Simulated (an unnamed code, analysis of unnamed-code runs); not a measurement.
# Na_Mo (−4) in a 56-atom cell of Na2MoO4 (Fd-3m)

Wanted: the geometry of Na_Mo at charge −4 in Na2MoO4 (Fd-3m), and the states that it brings. We take a cell of 56 host atoms with 1 Mo taken out and 1 Na put in.

Main program and level: unnamed code; plane-wave PAW DFT, PBEsol; relaxation and single points of a defect supercell at fixed charge in a uniform background.

**1. The structure**

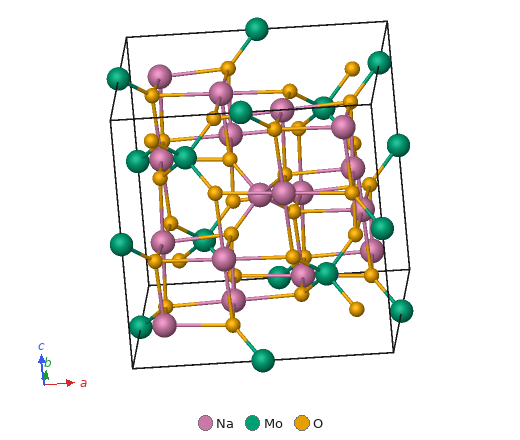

Start, viewed slightly off an axis; sodium pink, molybdenum teal, oxygen orange. Some periodic images of atoms are drawn too.

The cell holds 56 atoms: 17 Na, 7 Mo and 32 O. Its edges and angles: a = 9.086 Å, b = 9.086 Å, c = 9.086 Å, α = 90.0°, β = 90.0°, γ = 90.0°. It derives from Na2MoO4 (space group Fd-3m). Nearest the centre at fractional (0.500, 0.500, 0.500): Na20 at 0.00 Å, O30 at 1.77 Å, O39 at 1.77 Å, O36 at 1.77 Å, O49 at 1.77 Å, O26 at 3.74 Å, O27 at 3.74 Å, O25 at 3.74 Å. The cell carries charge −4.

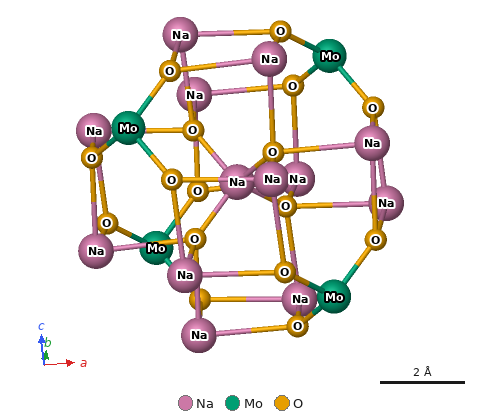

The atoms within 5 Å of the centre.

The host's dielectric constants go in as inputs: 2.94 for the electrons alone, 6.43 with the ions, from a response run on this crystal (DFPT, PBEsol) at that run's own cell.

The cell's shortest repeat is 9.1 Å.

The run is spin-polarised, with the moment locked to 1 μB.

**2. Relaxation, PBEsol**

Each atom starts 0.05 Å or so off its site in a random direction: a symmetric start keeps its symmetry, and would miss off-centre moves and Jahn–Teller distortions. Forces are taken at the zone centre alone. The cell holds 4 electrons more than the neutral one, with a uniform background that keeps it neutral on the whole. The electron count is odd, so at least one spin is unpaired; this run locks the moment at 1 μB.

File qm4_M1.relax_smeared/input.yaml:

```yaml
crystal:
  lattice:
    - [9.08573038, 0.0, 0.0]
    - [0.0, 9.08573038, 0.0]
    - [0.0, 0.0, 9.08573038]
  atoms:
    - { symbol: Na, position: [0.125, 0.125, 0.125] }
    - { symbol: Na, position: [0.125, 0.625, 0.625] }
    - { symbol: Na, position: [0.625, 0.125, 0.625] }
    - { symbol: Na, position: [0.625, 0.625, 0.125] }
    - { symbol: Na, position: [0.125, 0.375, 0.375] }
    - { symbol: Na, position: [0.125, 0.875, 0.875] }
    - { symbol: Na, position: [0.625, 0.375, 0.875] }
    - { symbol: Na, position: [0.625, 0.875, 0.375] }
    - { symbol: Na, position: [0.375, 0.375, 0.125] }
    - { symbol: Na, position: [0.375, 0.875, 0.625] }
    - { symbol: Na, position: [0.875, 0.375, 0.625] }
    - { symbol: Na, position: [0.875, 0.875, 0.125] }
    - { symbol: Na, position: [0.375, 0.125, 0.375] }
    - { symbol: Na, position: [0.375, 0.625, 0.875] }
    - { symbol: Na, position: [0.875, 0.125, 0.875] }
    - { symbol: Na, position: [0.875, 0.625, 0.375] }
    - { symbol: Mo, position: [0.0, 0.0, 0.5] }
    - { symbol: Mo, position: [0.0, 0.5, 0.0] }
    - { symbol: Mo, position: [0.5, 0.0, 0.0] }
    - { symbol: Mo, position: [0.5, 0.5, 0.5] }
    - { symbol: Mo, position: [0.25, 0.25, 0.75] }
    - { symbol: Mo, position: [0.25, 0.75, 0.25] }
    - { symbol: Mo, position: [0.75, 0.25, 0.25] }
    - { symbol: Mo, position: [0.75, 0.75, 0.75] }
    - { symbol: O, position: [0.36275759, 0.36275759, 0.86275759] }
    - { symbol: O, position: [0.36275759, 0.86275759, 0.36275759] }
    - { symbol: O, position: [0.86275759, 0.36275759, 0.36275759] }
    - { symbol: O, position: [0.86275759, 0.86275759, 0.86275759] }
    - { symbol: O, position: [0.38724241, 0.11275759, 0.11275759] }
    - { symbol: O, position: [0.38724241, 0.61275759, 0.61275759] }
    - { symbol: O, position: [0.88724241, 0.11275759, 0.61275759] }
    - { symbol: O, position: [0.88724241, 0.61275759, 0.11275759] }
    - { symbol: O, position: [0.11275759, 0.11275759, 0.38724241] }
    - { symbol: O, position: [0.11275759, 0.61275759, 0.88724241] }
    - { symbol: O, position: [0.61275759, 0.11275759, 0.88724241] }
    - { symbol: O, position: [0.61275759, 0.61275759, 0.38724241] }
    - { symbol: O, position: [0.11275759, 0.38724241, 0.11275759] }
    - { symbol: O, position: [0.11275759, 0.88724241, 0.61275759] }
    - { symbol: O, position: [0.61275759, 0.38724241, 0.61275759] }
    - { symbol: O, position: [0.61275759, 0.88724241, 0.11275759] }
    - { symbol: O, position: [0.13724241, 0.13724241, 0.86275759] }
    - { symbol: O, position: [0.13724241, 0.63724241, 0.36275759] }
    - { symbol: O, position: [0.63724241, 0.13724241, 0.36275759] }
    - { symbol: O, position: [0.63724241, 0.63724241, 0.86275759] }
    - { symbol: O, position: [0.13724241, 0.36275759, 0.63724241] }
    - { symbol: O, position: [0.13724241, 0.86275759, 0.13724241] }
    - { symbol: O, position: [0.63724241, 0.36275759, 0.13724241] }
    - { symbol: O, position: [0.63724241, 0.86275759, 0.63724241] }
    - { symbol: O, position: [0.38724241, 0.38724241, 0.38724241] }
    - { symbol: O, position: [0.38724241, 0.88724241, 0.88724241] }
    - { symbol: O, position: [0.88724241, 0.38724241, 0.88724241] }
    - { symbol: O, position: [0.88724241, 0.88724241, 0.38724241] }
    - { symbol: O, position: [0.36275759, 0.13724241, 0.63724241] }
    - { symbol: O, position: [0.36275759, 0.63724241, 0.13724241] }
    - { symbol: O, position: [0.86275759, 0.13724241, 0.13724241] }
    - { symbol: O, position: [0.86275759, 0.63724241, 0.63724241] }
  supercell: [1, 1, 1]
  defects: [{ substitution: { at: 19, symbol: Na } }]
total_charge: -4
basis:
  ecutwfc: 420
  xc_grid: 2
hamiltonian:
  xc: pbesol
kpoints:
  mp_grid: { grid: [1, 1, 1] }
magnetization:
  spin_polarized: true
  initial_magnetization: 1
  spin_locking: { lock_magnetization: hard }
scf:
  occupations: { method: fermi_dirac, width: 0.01 }
  max_iter: 80
output:
  forces: true
  charged_corrections: { epsilon: 2.94, static_epsilon: 6.43 }
relax:
  f_tol: 0.01
  max_steps: 80
  random_displacement: { amplitude: 0.05, seed: 4205 }
checkpoint:
  write: "../qm4_M1.relax_smeared.run"
  compress: false
  write_wavefunctions: true
  write_every: 100000
```

Command:

```sh
$ dft run input.yaml --threads 4 --pin off --max-ram 7536MiB --backend cpu --events-out ev --progress --plain --runs-dir out
```

Numbers of over 12 decimals in the logs are rounded to 6 here.

Log:

```text
[... repeated set-up lines and file paths are left out, and long positions are rounded to six places ...]
Engine: dft, aarch64-unknown-linux-gnu
Pseudopotentials: kind: paw
Pseudopotential: Na, paw, valence charge 9, recommended cutoff 420 eV (normal), Na.paw
Pseudopotential: Mo, paw, valence charge 14, recommended cutoff 420 eV (normal), Mo.paw
Pseudopotential: O, paw, valence charge 6, recommended cutoff 420 eV (normal), O.paw
Functional definition: PBEsol
  exchange = pbesol_x
  correlation = pbesol_c
Crystal: 56 atoms, lattice volume = 750.032 Å³
Basis set: ecut = 420 eV, 14771 PW (Γ), exchange–correlation on 128×128×128 points (8 copies of the dense FFT grid, shifted against one another)
Bands: 280, of which v1, the nominal top of the filled ones, is band 224 counted from 1 (223 counted from 0)
Symmetry: 1 space group operations
k-points: 1
Non-local potential: Na, projectors of the file, l = 0: 3, l = 1: 2, l = 2: 1
Non-local potential: Mo, projectors of the file, l = 0: 3, l = 1: 2, l = 2: 2, l = 3: 1
Non-local potential: O, projectors of the file, l = 0: 2, l = 1: 2, l = 2: 1
PAW form: soft (Blöchl's): semilocal exchange-correlation on the pseudo side does not see the compensation charge
PAW frozen core: Na, regenerated for the run's functional, and the local potential with it (the file was generated under x = pbe(κ = 0.804, μ = 0.219515), c = pbe(β = 0.066725))
PAW frozen core: Mo, regenerated for the run's functional, and the local potential with it (the file was generated under x = pbe(κ = 0.804, μ = 0.219515), c = pbe(β = 0.066725))
PAW frozen core: O, regenerated for the run's functional, and the local potential with it (the file was generated under x = pbe(κ = 0.804, μ = 0.219515), c = pbe(β = 0.066725))
PAW one-centre angular grid: Na, 110 points (default); XC on 64 Gauss nodes
PAW one-centre angular grid: Mo, 590 points (default); XC on 64 Gauss nodes
PAW one-centre angular grid: O, 110 points (default); XC on 64 Gauss nodes
Initial density: superposition of atomic densities (chi_scale 0.1, normalization cell, long waves kept (reshape's long-wave potential 0.34 eV rms))
Starting moments: Σ|m| = 1 μB on 56 of 56 sites
Initial wavefunctions: pseudopotential atomic-orbital guess
Functional: x = pbesol(κ = 0.804, μ = 0.123457), c = pbesol(β = 0.046)
SCF iter   1: F=—  HF=-77302.782501 eV  |F-HF|=—  |Δ(HF+E_count)|=         —  Δρ=5.25e-2 (↑5.22e-2 ↓5.25e-2)  dr2=2.17e2  dr2_m=4.11e-2  M=1.000 μB ∫|m|=1.005 μB  β_m=0.30  ethr=3.10e-3  ⟨swp⟩=6.0  Hψ=2286  notcnv=0  defer=2
preconditioner: auto → Kerker (q_TF=auto, 2.503 Å⁻¹)  [metal: Δε(μ)=0.008 eV  Ē_g=11.832 eV  σ=0.010 eV  W_gap=0.20  n_scr=202 (ndim 8)  ℏωp=21.7 eV  f_vac=0.000  D(μ)=53.33/eV (n_scr^D=586)]
spin=Collinear: Kerker preconditioning applied to the charge; magnetization (m = ρ↑ − ρ↓) channel mixes plain (no charge-response kernel on spin).
SCF iter   2: F=—  HF=-77310.269573 eV  |F-HF|=—  |Δ(HF+E_count)|=    7.49e0  Δρ=3.77e-2 (↑3.77e-2 ↓3.70e-2)  dr2=1.35e2  dr2_m=2.86e-2  M=1.000 μB ∫|m|=1.024 μB  β_m=0.65  ethr=3.10e-3  ⟨swp⟩=2.0  Hψ=1010  notcnv=0  defer=98
SCF iter   3: F=—  HF=-77313.628542 eV  |F-HF|=—  |Δ(HF+E_count)|=    3.36e0  Δρ=1.43e-2 (↑1.41e-2 ↓1.43e-2)  dr2=2.51e1  dr2_m=4.27e-2  M=1.000 μB ∫|m|=1.177 μB  β_m=0.73  ethr=3.10e-3  ⟨swp⟩=4.0  Hψ=1242  notcnv=0  defer=98
SCF iter   4: F=—  HF=-77309.396543 eV  |F-HF|=—  |Δ(HF+E_count)|=    4.23e0  Δρ=8.03e-3 (↑7.71e-3 ↓8.03e-3)  dr2=1.03e1  dr2_m=7.81e-3  M=1.000 μB ∫|m|=1.167 μB  β_m=0.87  ethr=3.10e-3  ⟨swp⟩=2.0  Hψ=658  notcnv=0  defer=98
SCF iter   5: F=—  HF=-77308.649974 eV  |F-HF|=—  |Δ(HF+E_count)|=   7.47e-1  Δρ=4.82e-3 (↑4.50e-3 ↓4.82e-3)  dr2=3.00e0  dr2_m=3.42e-3  M=1.000 μB ∫|m|=1.233 μB  β_m=0.93  ethr=2.30e-3  ⟨swp⟩=2.0  Hψ=850  notcnv=0  defer=98
SCF iter   6: F=—  HF=-77308.241517 eV  |F-HF|=—  |Δ(HF+E_count)|=   4.08e-1  Δρ=3.49e-3 (↑3.49e-3 ↓3.05e-3)  dr2=6.04e-1  dr2_m=7.47e-3  M=1.000 μB ∫|m|=1.530 μB  β_m=0.94  ethr=6.71e-4  ⟨swp⟩=6.0  Hψ=1560  notcnv=0  defer=88
SCF iter   7: F=—  HF=-77308.311807 eV  |F-HF|=—  |Δ(HF+E_count)|=         —  Δρ=3.21e-3 (↑1.46e-3 ↓3.21e-3)  dr2=1.86e-1  dr2_m=2.46e-2  M=1.000 μB ∫|m|=2.158 μB  β_m=0.94  ethr=1.35e-4  ⟨swp⟩=2.0  Hψ=810  notcnv=0  defer=88
SCF iter   8: F=—  HF=-77308.306688 eV  |F-HF|=—  |Δ(HF+E_count)|=   5.12e-3  Δρ=1.31e-3 (↑1.08e-3 ↓1.31e-3)  dr2=6.19e-2  dr2_m=4.19e-3  M=1.000 μB ∫|m|=2.323 μB  β_m=0.97  ethr=4.16e-5  ⟨swp⟩=2.0  Hψ=868  notcnv=0  defer=88
SCF iter   9: F=—  HF=-77308.312587 eV  |F-HF|=—  |Δ(HF+E_count)|=   5.90e-3  Δρ=1.12e-3 (↑6.54e-4 ↓1.12e-3)  dr2=4.13e-2  dr2_m=3.60e-3  M=1.000 μB ∫|m|=2.197 μB  β_m=0.97  ethr=1.38e-5  ⟨swp⟩=2.0  Hψ=873  notcnv=0  defer=88
SCF iter  10: F=—  HF=-77308.308340 eV  |F-HF|=—  |Δ(HF+E_count)|=   4.25e-3  Δρ=4.98e-4 (↑2.52e-4 ↓4.98e-4)  dr2=1.08e-2  dr2_m=4.29e-4  M=1.000 μB ∫|m|=2.310 μB  β_m=0.98  ethr=9.24e-6  ⟨swp⟩=2.0  Hψ=595  notcnv=0  defer=88
SCF iter  11: F=—  HF=-77308.307267 eV  |F-HF|=—  |Δ(HF+E_count)|=   1.07e-3  Δρ=3.68e-4 (↑1.61e-4 ↓3.68e-4)  dr2=2.52e-3  dr2_m=3.06e-4  M=1.000 μB ∫|m|=2.381 μB  β_m=0.99  ethr=2.41e-6  ⟨swp⟩=2.0  Hψ=785  notcnv=0  defer=88
SCF iter  12: F=—  HF=-77308.307142 eV  |F-HF|=—  |Δ(HF+E_count)|=   1.25e-4  Δρ=2.69e-4 (↑1.22e-4 ↓2.69e-4)  dr2=1.12e-3  dr2_m=1.56e-4  M=1.000 μB ∫|m|=2.351 μB  β_m=1.00  ethr=5.64e-7  ⟨swp⟩=2.0  Hψ=962  notcnv=0  defer=88
SCF iter  13: F=—  HF=-77308.307071 eV  |F-HF|=—  |Δ(HF+E_count)|=   7.15e-5  Δρ=1.39e-4 (↑6.53e-5 ↓1.39e-4)  dr2=3.47e-4  dr2_m=3.26e-5  M=1.000 μB ∫|m|=2.352 μB  β_m=1.00  ethr=2.50e-7  ⟨swp⟩=2.0  Hψ=1004  notcnv=0  defer=88
SCF iter  14: F=—  HF=-77308.307044 eV  |F-HF|=—  |Δ(HF+E_count)|=   2.69e-5  Δρ=1.37e-4 (↑4.34e-5 ↓1.37e-4)  dr2=1.09e-4  dr2_m=4.25e-5  M=1.000 μB ∫|m|=2.356 μB  β_m=1.00  ethr=7.75e-8  ⟨swp⟩=2.0  Hψ=962  notcnv=0  defer=88
SCF iter  15: F=—  HF=-77308.307064 eV  |F-HF|=—  |Δ(HF+E_count)|=   2.01e-5  Δρ=1.18e-4 (↑3.15e-5 ↓1.18e-4)  dr2=6.87e-5  dr2_m=2.94e-5  M=1.000 μB ∫|m|=2.356 μB  β_m=1.00  ethr=2.44e-8  ⟨swp⟩=2.0  Hψ=978  notcnv=0  defer=88
SCF iter  16: F=—  HF=-77308.307071 eV  |F-HF|=—  |Δ(HF+E_count)|=   6.75e-6  Δρ=9.44e-5 (↑2.39e-5 ↓9.44e-5)  dr2=4.38e-5  dr2_m=1.83e-5  M=1.000 μB ∫|m|=2.356 μB  β_m=1.00  ethr=1.54e-8  ⟨swp⟩=2.0  Hψ=764  notcnv=0  defer=88
SCF iter  17: F=—  HF=-77308.307078 eV  |F-HF|=—  |Δ(HF+E_count)|=   7.12e-6  Δρ=7.89e-5 (↑1.56e-5 ↓7.89e-5)  dr2=3.03e-5  dr2_m=1.25e-5  M=1.000 μB ∫|m|=2.357 μB  β_m=1.00  ethr=9.80e-9  ⟨swp⟩=2.0  Hψ=765  notcnv=0  defer=88
[...]
SCF iter   2: F=—  HF=-77315.252905 eV  |F-HF|=—  |Δ(HF+E_count)|=   1.58e-3  Δρ=1.65e-4 (↑7.25e-5 ↓1.65e-4)  dr2=1.93e-4  dr2_m=4.34e-5  M=1.000 μB ∫|m|=1.185 μB  β_m=0.65  ethr=1.87e-7  ⟨swp⟩=2.5  Hψ=911  notcnv=0  defer=90
SCF iter   3: F=—  HF=-77315.252865 eV  |F-HF|=—  |Δ(HF+E_count)|=   4.01e-5  Δρ=6.30e-5 (↑2.08e-5 ↓6.30e-5)  dr2=1.77e-5  dr2_m=8.71e-6  M=1.000 μB ∫|m|=1.185 μB  β_m=0.75  ethr=4.32e-8  ⟨swp⟩=2.0  Hψ=894  notcnv=0  defer=90
SCF iter   4: F=—  HF=-77315.252866 eV  |F-HF|=—  |Δ(HF+E_count)|=   7.69e-7  Δρ=3.54e-5 (↑1.28e-5 ↓3.54e-5)  dr2=6.05e-6  dr2_m=2.80e-6  M=1.000 μB ∫|m|=1.185 μB  β_m=0.88  ethr=3.96e-9  ⟨swp⟩=2.0  Hψ=766  notcnv=0  defer=90
SCF iter   5: F=—  HF=-77315.252866 eV  |F-HF|=—  |Δ(HF+E_count)|=   7.41e-7  Δρ=2.00e-5 (↑8.72e-6 ↓2.00e-5)  dr2=2.13e-6  dr2_m=9.01e-7  M=1.000 μB ∫|m|=1.185 μB  β_m=0.85  ethr=1.35e-9  ⟨swp⟩=2.0  Hψ=813  notcnv=0  defer=90
SCF iter   6: F=—  HF=-77315.252867 eV  |F-HF|=—  |Δ(HF+E_count)|=   3.35e-7  Δρ=1.22e-5 (↑4.79e-6 ↓1.22e-5)  dr2=7.29e-7  dr2_m=3.54e-7  M=1.000 μB ∫|m|=1.185 μB  β_m=0.93  ethr=4.76e-10  ⟨swp⟩=2.0  Hψ=760  notcnv=0  defer=90
SCF iter   7: F=—  HF=-77315.252867 eV  |F-HF|=—  |Δ(HF+E_count)|=   6.46e-9  Δρ=7.98e-6 (↑3.10e-6 ↓7.98e-6)  dr2=5.02e-7  dr2_m=1.21e-7  M=1.000 μB ∫|m|=1.185 μB  β_m=0.87  ethr=1.63e-10  ⟨swp⟩=2.0  Hψ=838  notcnv=0  defer=90
SCF iter   8: F=—  HF=-77315.252867 eV  |F-HF|=—  |Δ(HF+E_count)|=   8.82e-8  Δρ=4.00e-6 (↑1.37e-6 ↓4.00e-6)  dr2=5.96e-8  dr2_m=3.33e-8  M=1.000 μB ∫|m|=1.185 μB  β_m=0.93  ethr=1.12e-10  ⟨swp⟩=2.0  Hψ=760  notcnv=0  defer=90
SCF iter   9: F=—  HF=-77315.252867 eV  |F-HF|=—  |Δ(HF+E_count)|=   2.49e-8  Δρ=2.61e-6 (↑8.04e-7 ↓2.61e-6)  dr2=2.39e-8  dr2_m=1.47e-8  M=1.000 μB ∫|m|=1.185 μB  β_m=0.97  ethr=1.33e-11  ⟨swp⟩=2.0  Hψ=857  notcnv=0  defer=90
SCF iter  10: F=—  HF=-77315.252867 eV  |F-HF|=—  |Δ(HF+E_count)|=   1.39e-8  Δρ=3.89e-6 (↑6.81e-7 ↓3.89e-6)  dr2=1.32e-7  dr2_m=2.82e-8  M=1.000 μB ∫|m|=1.185 μB  β_m=0.98  ethr=5.35e-12  ⟨swp⟩=2.5  Hψ=967  notcnv=0  defer=90
SCF iter  11: F=—  HF=-77315.252867 eV  |F-HF|=—  |Δ(HF+E_count)|=   5.25e-9  Δρ=3.75e-6 (↑5.87e-7 ↓3.75e-6)  dr2=1.70e-7  dr2_m=2.18e-8  M=1.000 μB ∫|m|=1.185 μB  β_m=0.99  ethr=5.35e-12  ⟨swp⟩=2.0  Hψ=785  notcnv=0  defer=90
SCF iter  12: F=—  HF=-77315.252867 eV  |F-HF|=—  |Δ(HF+E_count)|=   1.48e-9  Δρ=5.43e-6 (↑3.58e-7 ↓5.43e-6)  dr2=3.34e-7  dr2_m=5.14e-8  M=1.000 μB ∫|m|=1.185 μB  β_m=1.00  ethr=5.35e-12  ⟨swp⟩=2.0  Hψ=760  notcnv=0  defer=90
SCF iter  13: F=-77315.252867 eV  HF=-77315.252867 eV  |F-HF|=1.72e-8  |Δ(HF+E_count)|=   2.76e-9  Δρ=1.32e-6 (↑1.36e-7 ↓1.32e-6)  dr2=2.05e-8  dr2_m=2.85e-9  M=1.000 μB ∫|m|=1.185 μB  ethr=5.35e-12  ⟨swp⟩=1.0  Hψ=1240  notcnv=0
SCF 9 converged in 13 iterations: F = -77315.252867 eV  dr2 = 2.05e-8
relax step   9: F+E_penalty+E_count = -77315.25286679 eV  Δ(F+E_penalty+E_count) = -2.256e-4 eV  max|allowed force component| = 8.638e-4 eV/Å  Δτ_max = 0.0044 Å  (13 SCF iters, accepted)
NSCF: frozen V_eff on 1 k-points
the band table was solved once a step of the walk had ended and its energy, with any forces and stress, was formed, with the checks that follow a solve (2092 applications of the Hamiltonian). They found nothing against the state; [...]
SCF converged after 13 iterations
Stability checked in part: among states of this total moment the steps that led to this state did not find it unstable. No probe was made; neither looks for a lower state of another moment (fixed_total_moment; see scf.lower_state_search)
Magnetization: 1.0000 μB (224.0000 up, 223.0000 down)
Absolute magnetization: 1.1860 μB (∫|ρ↑−ρ↓|, with the PAW one-centre terms)
Spin contamination: 0.0103 ħ² per cell (⟨S²⟩ above its minimum at these occupations)
Per-site moments (μB) at R_I (Å): [(-0.000111142, 0.962696), (0.00100756, 0.863232), (0.00100636, 0.864989), [... 53 left out ...]
Free energy (F): -77315.252867 eV
Harris-Foulkes:  -77315.252867 eV  (|F-HF|=1.72e-8)
Internal energy: -77315.237597 eV  (E = F + TS)
E sigma→0 (E₀):  -77315.245232 eV
Entropy (-TS):   -0.015270 eV (-0.273 meV/atom)
Fermi energy:    6.899419 (↑ 7.243881, ↓ 6.899419) eV
--- Per-component energies (eV) ---
  E_band       = -5558.523711
  E_kinetic    = 10759.656531
  E_local      = -42058.909519  (includes V_loc(G=0)·N_el)
  E_nonlocal   = 4534.178819
  E_hartree    = 14738.064320
  E_xc         = -4282.690856
  E_vxc        = -5461.785079  (∫ρ·V_xc dr)
  E_paw        = -31182.909458  (= ΣΔE_a)
  E_vpaw       = -2807.872767  (= ΣTr[D̂ρ^β])
  E_aug_tail   = 0.079382  (compensation charges beyond the density's cutoff)
  E_ewald      = -29826.230918
  E_core_change = 3.524102  (= ΣΔE_core)
  E_smearing   = -0.015270  (= −TS)
  E_closure    = -0.000000  (closes the sum)
  E_deformation_potential = -54.691086  (in the stress; not in F)
  Σ components = -77315.252867   (vs F -77315.252867, Δ=0.00e0)
--- Forces (eV/Å), atoms counted from 1 ---
  atom   1  Na    -0.00007363    -0.00023083    -0.00009156
  atom   2  Na    -0.00043176     0.00012951     0.00002462
  [... 17 atoms left out ...]
  atom  20  Na     0.00034976     0.00010810     0.00002778
  [... 4 atoms left out ...]
  atom  25  O      0.00021184     0.00002019     0.00032609
  atom  26  O     -0.00008535    -0.00013396     0.00066581
  atom  27  O     -0.00015798    -0.00007333     0.00006869
  [... 2 atoms left out ...]
  atom  30  O     -0.00018735     0.00084831    -0.00026052
  [... 5 atoms left out ...]
  atom  36  O      0.00077758     0.00022705    -0.00001499
  [... 2 atoms left out ...]
  atom  39  O      0.00030929    -0.00055563    -0.00012264
  [... 8 atoms left out ...]
  atom  48  O      0.00000759     0.00001185    -0.00030963
  atom  49  O     -0.00069802     0.00007958     0.00005660
  [... 6 atoms left out ...]
  atom  56  O     -0.00047042     0.00011578    -0.00033157
  max |Σ_I F_I| component: 4.86e-6 eV/Å
--- Charged-cell corrections in eV (Makov–Payne, q = -4.000 e, ε = 6.430) ---
  F (periodic)     = -77315.252867  (uncorrected; the corrections below are reported, never added to it)
  E_corr1          = +5.594688  (monopole, q²α_M/2εL)
  F Makov-Payne    = -77309.658179  (F + E_corr1; no measured alignment; for a localised charge, not one spread in a band: unchecked)
  no potential alignment in this run, which stands beside a crystal: run the host's input off dft write-host-input, and read the two finished runs by dft place-levels (neither reads a slab, a wire or a sheet, whose cell leaves a vacuum)
--- Band table (eV) ---
  k-point 0 ↑: bands = ["-56.8568", "-56.8568", "-56.8568", "-56.8567", [... 272 left out ...] "13.9027", "13.9027", "14.1432", "14.3482"]
  k-point 0 ↓: bands = ["-56.8598", "-56.8598", "-56.8597", "-56.8597", [... 272 left out ...] "13.9130", "13.9130", "14.1472", "14.3644"]
--- Relaxed structure (9 steps of the walk, 9 accepted, 0 SCFs on fresh bases) ---
  F+E_penalty+E_count = -77315.25286679 eV   max|allowed force component| = 8.638e-4 eV/Å
  atoms:
    - { symbol: Na, position: [0.130489, 0.130063, 0.130545] }
    - { symbol: Na, position: [0.129477, 0.621974, 0.622477] }
    [... 17 atoms left out ...]
    - { symbol: Na, position: [0.500117, 0.499682, 0.500198] }
    [... 4 atoms left out ...]
    - { symbol: O, position: [0.356299, 0.355060, 0.873009] }
    - { symbol: O, position: [0.356316, 0.872529, 0.355543] }
    - { symbol: O, position: [0.872274, 0.355319, 0.355814] }
    [... 2 atoms left out ...]
    - { symbol: O, position: [0.358462, 0.639512, 0.640042] }
    [... 5 atoms left out ...]
    - { symbol: O, position: [0.641792, 0.639522, 0.360374] }
    [... 2 atoms left out ...]
    - { symbol: O, position: [0.641811, 0.359883, 0.640040] }
    [... 8 atoms left out ...]
    - { symbol: O, position: [0.643963, 0.872522, 0.644844] }
    - { symbol: O, position: [0.358462, 0.359850, 0.360359] }
    [... 6 atoms left out ...]
    - { symbol: O, position: [0.872288, 0.644083, 0.644577] }
```

Wall time 2.9 min (4 threads of Arm Neoverse V2, shared host); peak memory 1.6 GiB; 11 min of CPU time.

[end of part 1 of 2]

[Logs are printed without paths, hosts, clocks, repeated set-up lines and the standing remarks that a program may print on its own settings, such as how far it seeks lower states.]

[Hosts, paths, dates, database ids (printed as entryN), source tags and the programs' standing remarks are cut or masked in the printed files.]

[A defect's name tells the site on which it was built; relaxed atoms can leave that site.]

[For some hosts the program warned that the k-mesh of the response run may be too coarse for force constants and the static dielectric constant; such warnings are not shown here.]
